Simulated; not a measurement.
## Molecular dynamics, with input and output: C3H9NSi (part 1 of 2)

- system: C3H9NSi, SMILES C=CN(C)[SiH3]
- method: RKS BLYP-d4/6-31G*

The geometry comes from this level: PBE0-D4/def2-TZVP. Figures and captions count atoms from 1; the log counts them from 0 in places.

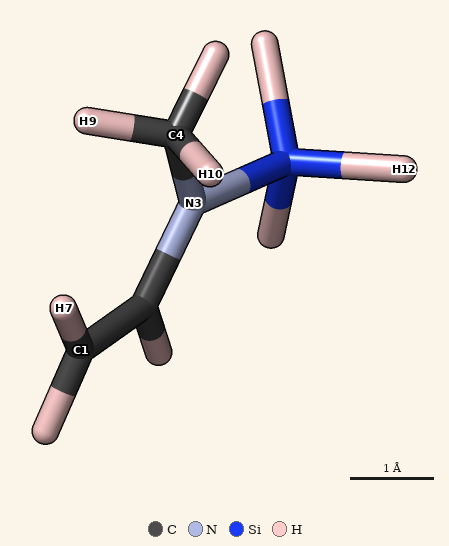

The structure as given in the input (stick view, seen at a tilt; atoms are numbered from 1 in the order of the input). Bond lengths as drawn: C–C 1.34 Å, C–H 1.08 to 1.10 Å, C–N 1.38 to 1.44 Å, H–Si 1.48 to 1.49 Å and N–Si 1.73 Å.

### Input
```yaml
crystal:
  periodic: [false, false, false]
  atoms:
    - {symbol: C, position_ang: [-1.862054, 1.139328, -0.107017]}
    - {symbol: C, position_ang: [-1.151590, 0.029842, -0.327262]}
    - {symbol: N, position_ang: [0.193326, -0.154357, -0.080708]}
    - {symbol: C, position_ang: [0.925401, 0.963209, 0.468490]}
    - {symbol: Si, position_ang: [0.957000, -1.703441, -0.206558]}
    - {symbol: H, position_ang: [-2.911043, 1.156957, -0.366585]}
    - {symbol: H, position_ang: [-1.437983, 2.037353, 0.322223]}
    - {symbol: H, position_ang: [-1.640645, -0.841374, -0.754686]}
    - {symbol: H, position_ang: [0.848870, 1.835511, -0.189942]}
    - {symbol: H, position_ang: [0.545002, 1.249262, 1.456463]}
    - {symbol: H, position_ang: [1.981688, 0.706593, 0.569549]}
    - {symbol: H, position_ang: [1.176141, -2.348226, 1.119310]}
    - {symbol: H, position_ang: [2.288440, -1.533507, -0.845172]}
    - {symbol: H, position_ang: [0.074548, -2.566450, -1.029406]}
basis:
  gaussian: {orbitals: "6-31G*"}
hamiltonian: {xc: {name: BLYP}, dispersion: d4}
md: {timestep: 2 fs, n_steps: 20, ensemble: nvt_nose_hoover, temperature: 500, initial_velocities: maxwell_boltzmann, seed: 855}
```

Machine: 4 threads of Intel Xeon @ 2.50GHz, 15 GiB of memory available, shared host.

Run as:
```bash
dft run in.yaml --threads 4 --pin off --events-out ev --progress --plain --max-ram 10444MiB
```

### What the program printed
```
Functional definition: BLYP
  name "BLYP"
  cite "Becke, Phys. Rev. A 38, 3098 (1988) doi:10.1103/PhysRevA.38.3098"
  cite "Lee, Yang & Parr, Phys. Rev. B 37, 785 (1988) doi:10.1103/PhysRevB.37.785"
  parameter beta = 0.0042
  parameter a = 0.04918
  parameter b = 0.132
  parameter c = 0.2533
  parameter d = 0.349
  exchange = b88_x(beta = beta)
  correlation = lyp_c(a = a, b = b, c = c, d = d)
1283 factors; their error is unknown
mean field evaluation 1: about -12610.8535 eV, gradient 6.7e1 eV
mean field evaluation 2: about -12585.7667 eV, gradient 1.2e2 eV
mean field evaluation 4: about -12621.2531 eV, gradient 1.4e1 eV
mean field evaluation 8: about -12621.7089 eV, gradient 2.9e-1 eV
mean field evaluation 16: about -12621.5980 eV, gradient 2.9e-3 eV
mean field -12621.59801977 eV, -463.8351720001 hartree, gradient 3.4e-5 eV, S^2 0.000000; 0 other end points of the search recorded, 0 dependent functions left out
the calculation of the forces begins
reference -12621.59835286 eV, -463.8351842408 hartree; 24, 24 occupied and 73, 73 virtual orbitals, 1283 factors
md step     0: t =     0.00 fs  T =   500.0 K  F+E_penalty+E_count = -12622.27667753 eV  E_kin = 0.775560 eV  conserved = -12621.50111753 eV  (30 SCF iters)
these checks for a lower state are left out or cut short: starts, cluster_reference, orbital_swaps, neighbouring_geometries, increment
1283 factors; their error is unknown
mean field -12621.35757488 eV, -463.8263358133 hartree, gradient 1.1e-5 eV, S^2 0.000000; 0 other end points of the search recorded, 0 dependent functions left out
[... from here on the field's lines of each further geometry are left out, up to the last ...]
md step     1: t =     2.00 fs  T =   386.8 K  F+E_penalty+E_count = -12622.03486224 eV  E_kin = 0.599902 eV  conserved = -12621.43497395 eV  (32 SCF iters, 7 dispersion substeps)
md step     2: t =     4.00 fs  T =   276.0 K  F+E_penalty+E_count = -12621.87843348 eV  E_kin = 0.428151 eV  conserved = -12621.45039488 eV  (32 SCF iters, 7 dispersion substeps)
md step     3: t =     6.00 fs  T =   202.9 K  F+E_penalty+E_count = -12621.76801353 eV  E_kin = 0.314771 eV  conserved = -12621.45355455 eV  (32 SCF iters, 7 dispersion substeps)
md step     4: t =     8.00 fs  T =   172.9 K  F+E_penalty+E_count = -12621.68638236 eV  E_kin = 0.268198 eV  conserved = -12621.41879194 eV  (32 SCF iters, 7 dispersion substeps)
md step     5: t =    10.00 fs  T =   297.7 K  F+E_penalty+E_count = -12621.94331557 eV  E_kin = 0.461827 eV  conserved = -12621.48265951 eV  (32 SCF iters, 7 dispersion substeps)
md step     6: t =    12.00 fs  T =   306.0 K  F+E_penalty+E_count = -12621.91192760 eV  E_kin = 0.474576 eV  conserved = -12621.43939793 eV  (32 SCF iters, 7 dispersion substeps)
md step     7: t =    14.00 fs  T =   311.9 K  F+E_penalty+E_count = -12621.93656131 eV  E_kin = 0.483806 eV  conserved = -12621.45584787 eV  (32 SCF iters, 7 dispersion substeps)
md step     8: t =    16.00 fs  T =   301.3 K  F+E_penalty+E_count = -12621.92282011 eV  E_kin = 0.467317 eV  conserved = -12621.45977984 eV  (32 SCF iters, 7 dispersion substeps)
md step     9: t =    18.00 fs  T =   264.7 K  F+E_penalty+E_count = -12621.83263727 eV  E_kin = 0.410643 eV  conserved = -12621.42750910 eV  (32 SCF iters, 7 dispersion substeps)
md step    10: t =    20.00 fs  T =   328.9 K  F+E_penalty+E_count = -12621.97753037 eV  E_kin = 0.510239 eV  conserved = -12621.47427888 eV  (32 SCF iters, 7 dispersion substeps)
md step    11: t =    22.00 fs  T =   307.7 K  F+E_penalty+E_count = -12621.91160699 eV  E_kin = 0.477292 eV  conserved = -12621.44302707 eV  (32 SCF iters, 7 dispersion substeps)
md step    12: t =    24.00 fs  T =   271.5 K  F+E_penalty+E_count = -12621.86399957 eV  E_kin = 0.421112 eV  conserved = -12621.45331332 eV  (32 SCF iters, 7 dispersion substeps)
md step    13: t =    26.00 fs  T =   235.7 K  F+E_penalty+E_count = -12621.80287271 eV  E_kin = 0.365577 eV  conserved = -12621.44937107 eV  (32 SCF iters, 7 dispersion substeps)
md step    14: t =    28.00 fs  T =   232.8 K  F+E_penalty+E_count = -12621.77962535 eV  E_kin = 0.361067 eV  conserved = -12621.43231957 eV  (32 SCF iters, 7 dispersion substeps)
md step    15: t =    30.00 fs  T =   314.5 K  F+E_penalty+E_count = -12621.93984843 eV  E_kin = 0.487871 eV  conserved = -12621.46789708 eV  (32 SCF iters, 7 dispersion substeps)
md step    16: t =    32.00 fs  T =   331.5 K  F+E_penalty+E_count = -12621.94253075 eV  E_kin = 0.514162 eV  conserved = -12621.44699927 eV  (32 SCF iters, 7 dispersion substeps)
md step    17: t =    34.00 fs  T =   314.0 K  F+E_penalty+E_count = -12621.92005185 eV  E_kin = 0.487090 eV  conserved = -12621.45445240 eV  (31 SCF iters, 7 dispersion substeps)
md step    18: t =    36.00 fs  T =   267.1 K  F+E_penalty+E_count = -12621.83919765 eV  E_kin = 0.414257 eV  conserved = -12621.44915418 eV  (52 SCF iters, 7 dispersion substeps)
md step    19: t =    38.00 fs  T =   239.2 K  F+E_penalty+E_count = -12621.78194009 eV  E_kin = 0.371073 eV  conserved = -12621.43761228 eV  (32 SCF iters, 7 dispersion substeps)
the calculation of the forces begins
reference -12621.16367839 eV, -463.8192102488 hartree; 24, 24 occupied and 73, 73 virtual orbitals, 1283 factors
1283 factors; their error is unknown
mean field evaluation 192: about -12621.1633 eV, gradient 3.0e-3 eV
mean field -12621.16333935 eV, -463.8191977892 hartree, gradient 1.2e-5 eV, S^2 0.000000; 1 other end points of the search recorded, 0 dependent functions left out
the calculation of the forces begins
reference -12621.16367839 eV, -463.8192102488 hartree; 24, 24 occupied and 73, 73 virtual orbitals, 1283 factors
md step    20: t =    40.00 fs  T =   251.0 K  F+E_penalty+E_count = -12621.82528699 eV  E_kin = 0.389389 eV  conserved = -12621.46526637 eV  (52 SCF iters, 7 dispersion substeps)
```

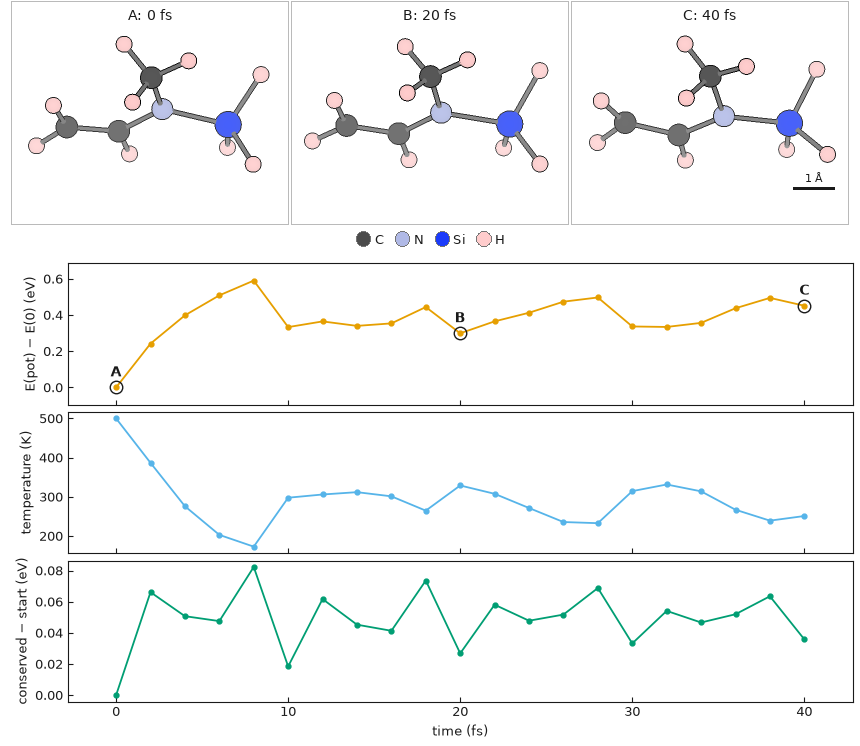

Frames of the molecular dynamics (ball-and-stick, seen at a tilt) above the curves, on which the letters mark them. The trajectory kept here has 21 frames over 40 fs. The temperature starts at 500 K, ranges from 173 to 500 K and averages 281 K over the second half. The potential energy ends 0.451 eV above its first value. The conserved quantity stays within 0.082 eV. After an unweighted best fit of the last frame on the first, the root-mean-square displacement is 0.23 Å, and H12 has moved furthest (0.44 Å).

```
Total energy: -12621.82562604 eV, -463.8435363762 hartree
Atom 0 at    -1.868684     1.193684    -0.272985 Å, force    -0.645989    -0.558755     0.112792 eV/Å
Atom 1 at    -1.156126     0.033019    -0.177331 Å, force    -0.514928     1.051152    -0.497845 eV/Å
Atom 2 at     0.183236    -0.217137     0.145597 Å, force    -0.286092     0.656117    -0.507308 eV/Å
Atom 3 at     0.941641     1.019356     0.456557 Å, force    -0.024241    -1.330320     2.721229 eV/Å
Atom 4 at     0.965397    -1.733759    -0.289653 Å, force     1.265213     0.100698     1.186254 eV/Å
Atom 5 at    -2.919879     1.114739    -0.579715 Å, force     0.112762    -0.398623    -0.069568 eV/Å
Atom 6 at    -1.693605     2.211935     0.005371 Å, force     1.052926     0.609023     0.365627 eV/Å
Atom 7 at    -1.742668    -0.791123    -0.537565 Å, force     0.066536    -1.070357    -0.031227 eV/Å
Atom 8 at     0.844712     1.798903    -0.264895 Å, force     0.323907     0.557264    -1.240961 eV/Å
Atom 9 at     0.496447     1.429326     1.384696 Å, force    -0.274391     0.182562    -0.057878 eV/Å
Atom 10 at     1.957582     0.772910     0.840025 Å, force    -0.051617     0.143219    -0.957208 eV/Å
Atom 11 at     1.550538    -2.471222     0.942640 Å, force    -0.597350     0.207988    -0.463960 eV/Å
Atom 12 at     2.261077    -1.414779    -0.983980 Å, force    -0.250064    -0.025316    -0.370271 eV/Å
Atom 13 at     0.016621    -2.592048    -1.021051 Å, force    -0.176672    -0.124652    -0.189677 eV/Å
Dipole moment:     0.134210     0.000944    -0.019520 e Å
```

### Trajectory as extended XYZ (Å, eV, eV/Å), 21 frames, from step=0 to step=20
```
14
Properties=species:S:1:pos:R:3:forces:R:3 step=0 time_fs=0.0 energy=-12622.27668 temperature=500.0
C    -1.8621    1.1393   -0.1070   -0.3497   0.5555   0.1221
C    -1.1516    0.0298   -0.3273   -0.3579  -0.4168  -0.2210
N     0.1933   -0.1544   -0.0807    0.2748  -0.1995  -0.1269
C     0.9254    0.9632    0.4685    0.2895   0.2984   0.1588
Si    0.9570   -1.7034   -0.2066    0.2198  -0.3987  -0.0120
H    -2.9110    1.1570   -0.3666   -0.3376   0.0518  -0.0747
H    -1.4380    2.0374    0.3222    0.0673   0.2897   0.1249
H    -1.6406   -0.8414   -0.7547   -0.1307  -0.2548  -0.1283
H     0.8489    1.8355   -0.1899   -0.0301   0.2861  -0.1912
H     0.5450    1.2493    1.4565   -0.1179   0.1081   0.3103
H     1.9817    0.7066    0.5695    0.3247  -0.0407   0.0422
H     1.1761   -2.3482    1.1193    0.0576  -0.1440   0.1627
H     2.2884   -1.5335   -0.8452    0.1823  -0.0165  -0.0748
H     0.0745   -2.5665   -1.0294   -0.0919  -0.1186  -0.0921
14
Properties=species:S:1:pos:R:3:forces:R:3 step=1 time_fs=2.0 energy=-12622.03486 temperature=386.8
C    -1.8662    1.1588   -0.1047   -0.5125  -2.9755  -1.1991
C    -1.1543    0.0160   -0.3307   -1.3801  -0.6732  -0.4870
N     0.1973   -0.1681   -0.0586   -0.2295   0.6597  -0.5266
C     0.9278    0.9764    0.4686   -0.2775   0.9035  -0.3402
Si    0.9557   -1.7002   -0.2114    0.3208  -0.8027  -0.6317
H    -2.9137    1.1200   -0.3918   -0.1378   0.4131   0.0911
H    -1.4040    2.0029    0.2639    0.7028   2.1130   0.8991
H    -1.6642   -0.9165   -0.7851    0.6864   1.3840   0.7088
H     0.9194    1.9022   -0.2106   -0.4568  -0.9529   0.6291
H     0.5120    1.2122    1.4680    0.2634   0.3765  -0.0864
H     1.9700    0.7128    0.5359    0.8029  -0.1957   0.3790
H     1.2130   -2.3613    1.0682    0.0228  -0.3574   0.6628
H     2.3251   -1.5493   -0.8095   -0.1236   0.0095  -0.1783
H     0.0025   -2.5508   -1.0172    0.3187   0.0980   0.0793
14
Properties=species:S:1:pos:R:3:forces:R:3 step=2 time_fs=4.0 energy=-12621.87843 temperature=276.0
C    -1.8721    1.1687   -0.1062    0.7283  -2.3940  -0.8467
C    -1.1614   -0.0001   -0.3358   -1.2266   0.2074  -0.0758
N     0.2007   -0.1800   -0.0379   -0.6845   1.3571  -0.8427
C     0.9293    0.9925    0.4676    0.2955   0.3568  -0.0911
Si    0.9548   -1.6980   -0.2171    0.5503  -1.2398  -0.6429
H    -2.9217    1.0988   -0.4136    0.1281   0.6909   0.2333
H    -1.3431    2.0494    0.2400   -0.4613   0.3414   0.1194
H    -1.6614   -0.9386   -0.7883    0.6286   1.4498   0.7615
H     0.9724    1.9325   -0.2072   -0.7996  -1.1847   0.6895
H     0.4891    1.1895    1.4763    0.5736   0.5656  -0.3707
H     1.9891    0.7116    0.5168    0.1468  -0.0476   0.5366
H     1.2508   -2.3881    1.0424   -0.0870  -0.3324   0.6583
H     2.3570   -1.5647   -0.7807   -0.3887   0.0453  -0.2743
H    -0.0573   -2.5313   -1.0019    0.5967   0.1842   0.1456
14
Properties=species:S:1:pos:R:3:forces:R:3 step=3 time_fs=6.0 energy=-12621.76801 temperature=202.9
C    -1.8756    1.1709   -0.1104    1.7419  -1.3587  -0.4959
C    -1.1724   -0.0154   -0.3410   -0.0506   2.2378   0.9670
N     0.2022   -0.1881   -0.0196   -0.9836   1.7905  -1.0366
C     0.9318    1.0098    0.4663    0.9840  -1.1126   0.5207
Si    0.9546   -1.6976   -0.2237    0.8299  -1.5690  -0.0438
H    -2.9247    1.1040   -0.4264    0.1642   0.7609   0.2490
H    -1.2999    2.1090    0.2207   -1.4065  -1.2582  -0.4196
H    -1.6346   -0.9053   -0.7624   -0.2499  -0.0623   0.0485
H     0.9948    1.9173   -0.1773   -0.9020  -0.3663  -0.0299
H     0.4881    1.1885    1.4704    0.5860   0.6745  -0.2081
H     2.0138    0.7085    0.5182   -0.5867   0.1542   0.5450
H     1.2853   -2.4276    1.0418   -0.2666  -0.0688   0.2197
H     2.3740   -1.5785   -0.7624   -0.4983   0.0826  -0.3750
H    -0.0943   -2.5048   -0.9811    0.6382   0.0954   0.0591
14
Properties=species:S:1:pos:R:3:forces:R:3 step=4 time_fs=8.0 energy=-12621.68638 temperature=172.9
C    -1.8735    1.1687   -0.1163    1.5806  -1.1590  -0.5689
C    -1.1836   -0.0236   -0.3432    1.3199   4.1133   1.9740
N     0.2009   -0.1914   -0.0041   -1.0569   1.9012  -1.0664
C     0.9374    1.0235    0.4666    0.9632  -2.7264   1.1811
Si    0.9556   -1.6993   -0.2304    0.9891  -1.5813   0.7064
H    -2.9215    1.1384   -0.4297    0.0708   0.5878   0.1730
H    -1.3105    2.1204    0.1853   -1.2114  -1.2988  -0.3024
H    -1.6173   -0.8743   -0.7347   -1.2260  -1.8993  -0.7934
H     0.9827    1.8882   -0.1486   -0.7597   0.9790  -1.1310
H     0.5096    1.2133    1.4565    0.3053   0.6740   0.2717
H     2.0160    0.7114    0.5404   -0.5975   0.2081   0.4091
H     1.3095   -2.4697    1.0497   -0.4083   0.2188  -0.2258
H     2.3719   -1.5890   -0.7584   -0.4171   0.1179  -0.4706
H    -0.1069   -2.4747   -0.9580    0.4481  -0.1354  -0.1566
14
Properties=species:S:1:pos:R:3:forces:R:3 step=5 time_fs=10.0 energy=-12621.94332 temperature=297.7
C    -1.8663    1.1629   -0.1239    0.1049  -1.7604  -0.9681
C    -1.1906   -0.0186   -0.3390    0.8509   1.8222   1.1439
N     0.1968   -0.1894    0.0085   -0.8756   1.6990  -0.8971
C     0.9461    1.0284    0.4708    0.0768  -2.0541   0.6802
Si    0.9580   -1.7032   -0.2361    0.9149  -1.2603   1.2599
H    -2.9155    1.1954   -0.4263    0.0154   0.1865   0.0657
H    -1.3675    2.0820    0.1383    0.0696   0.2993   0.3394
H    -1.6470   -0.9160   -0.7373   -0.3133  -0.1764  -0.0078
H     0.9414    1.8965   -0.1632   -0.4881   0.5153  -0.8635
H     0.5428    1.2639    1.4530   -0.0095   0.5201   0.4719
H     1.9953    0.7222    0.5784    0.1421   0.0778   0.1697
H     1.3182   -2.5035    1.0489   -0.4392   0.3869  -0.4371
H     2.3539   -1.5950   -0.7725   -0.1879   0.1509  -0.5425
H    -0.1023   -2.4497   -0.9408    0.1390  -0.4068  -0.4147
```

The run behind this (14 atoms in its input) took 27 s on 4 threads of Intel Xeon Platinum 8259CL. The machine was shared with other jobs. The program was a development build.
